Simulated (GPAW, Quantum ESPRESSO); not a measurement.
Consider CuSe2 (Pnnm).

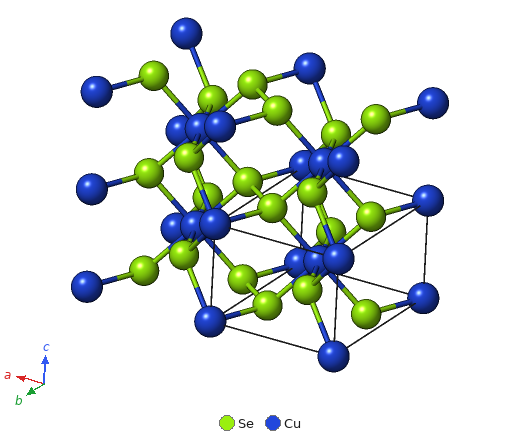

The structure (selenium green, copper blue). 2×1×2 cells are drawn. Some periodic images of atoms are drawn too.

```xyz
6
Lattice="5.0252 0.0000 0.0000 0.0000 6.1941 0.0000 0.0000 0.0000 3.7447" Properties=species:S:1:pos:R:3 pbc="T T T"
Se    3.4347    0.7129    1.8723
Se    1.5905    5.4812    1.8723
Se    0.9221    2.3841    0.0000
Se    4.1031    3.8100    0.0000
Cu    2.5126    3.0970    1.8723
Cu    0.0000    0.0000    0.0000
```

Absorber: atom 5, with 6 Se at 2.56 Å (octahedral, site symmetry 2/m). Method: GPAW, LDA, excited-electron core hole (neutral cell), 12-atom cell with 6.3 Å between holes, 4×4×4 k points, dipole transitions, Gaussian full width 0.9 eV up to 4 eV, rising linearly to 3.5 eV at 25 eV.

Q: Where do the maxima of the Cu L₃ edge fall?

Main maxima up to 30 eV above the zero (height): 0.4 eV (0.61), 1.8 eV (0.87), 4.1 eV (0.62), 8.3 eV (1.10), 17.6 eV (1.53) and 26.3 eV (1.55). At an L edge the dipole rule selects empty d and s states; the absorber's d shell is nominally full, so the onset shows only d character mixed into the empty bands. The total-energy difference is 937.37 eV. Two terms are added: -2.03 eV, since the hole is spin-paired here and a spin-polarised one costs that much less in the free atom (computed apart); −6.53 eV, a third of the tabulated L₂–L₃ splitting, since the scalar-relativistic hole is their mean. The photon energy is then 928.81 eV. The tabulated edge of the element is 932.7 eV. The functional leaves an error of a few eV in such absolute values.

The Cu L₃ spectrum (energy from the lowest empty level; intensity scaled to a mean of 1 over the first 20 eV; polarised curves are means over the symmetry-equivalent atoms):

```csv
E (eV),isotropic,ε ∥ x,ε ∥ y,ε ∥ z
-2.0,0.00,0.00,0.00,0.00
-0.5,0.10,0.08,0.10,0.12
1.0,0.46,0.43,0.47,0.47
2.5,0.34,0.29,0.35,0.37
4.0,0.62,0.73,0.64,0.49
5.5,0.53,0.53,0.55,0.51
7.0,1.03,0.98,1.06,1.05
8.5,1.10,1.12,1.08,1.10
10.0,0.99,0.96,0.98,1.03
11.5,0.95,0.93,0.88,1.03
13.0,1.10,1.15,1.05,1.10
14.5,1.21,1.23,1.22,1.18
16.0,1.39,1.38,1.45,1.35
17.5,1.53,1.49,1.61,1.50
19.0,1.51,1.51,1.55,1.46
20.5,1.51,1.52,1.50,1.50
22.0,1.52,1.51,1.48,1.55
23.5,1.51,1.52,1.47,1.55
25.0,1.52,1.53,1.49,1.55
26.5,1.55,1.54,1.53,1.58
28.0,1.50,1.48,1.51,1.51
29.5,1.50,1.49,1.51,1.50
31.0,1.54,1.54,1.57,1.53
```

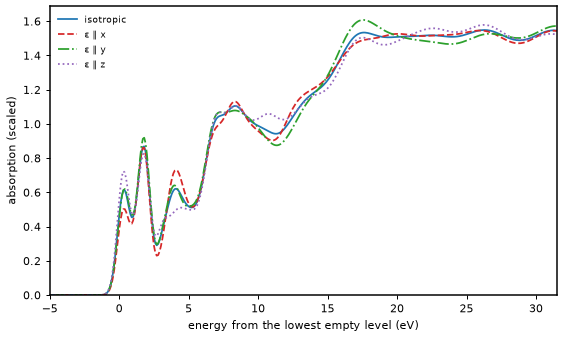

The Cu L₃ edge.

Only the L₃ part is meant: spin–orbit coupling of the core level isn't computed and the L₂ copy isn't added. The unit cell's mesh shows no gap over 0.35 eV. That is right for a metallic compound; for a small-gap or correlated insulator it would be the fault of the functional or of the assumed magnetic order, and the hole would be screened too well. The holes are only 6.3 Å apart, so the shape is probably not converged with cell size; no larger cell was run here. The mesh is coarse (0.29 Å⁻¹ between points), so small maxima may be mesh ripples. Lifetime broadening is put in by hand, and intensities beyond about 20 eV depend on it and on the partial waves. The structure is a published determination, not relaxed.

What the underlying runs cost (GPAW, LDA, CuSe2, cutoff 500 eV), all on 4 MPI ranks of Arm Neoverse V1, shared host:

| run | atoms | k-mesh | spectrum's k-mesh | empty bands | core hole | wall time |
| --- | --- | --- | --- | --- | --- | --- |
| SCF | 6 | 5×4×7 | – | – | – | 21 s |
| core-level spectrum | 12 | 3×3×3 | 4×4×4 | 141 | XCH | 4.6 min |

[Banner, clock and machine lines of the logs are left out without a mark of their own.]

[Logs are printed without paths, hosts, clocks, repeated set-up lines and the standing remarks that a program may print on its own settings, such as how far it seeks lower states.]

[Hosts, paths, dates, database ids (printed as entryN), source tags and the programs' standing remarks are cut or masked in the printed files.]

[Lists of maxima count a maximum above −3 eV only where it reaches 4 % of the highest in the window and stands out from its surroundings by 2 % of it (1.5 % where it reaches 55 %); shoulders and weaker maxima are passed over, and of the rest the first, up to two pre-edge ones and the few strongest are named.]

[This study's Quantum ESPRESSO runs used version 7.5.]
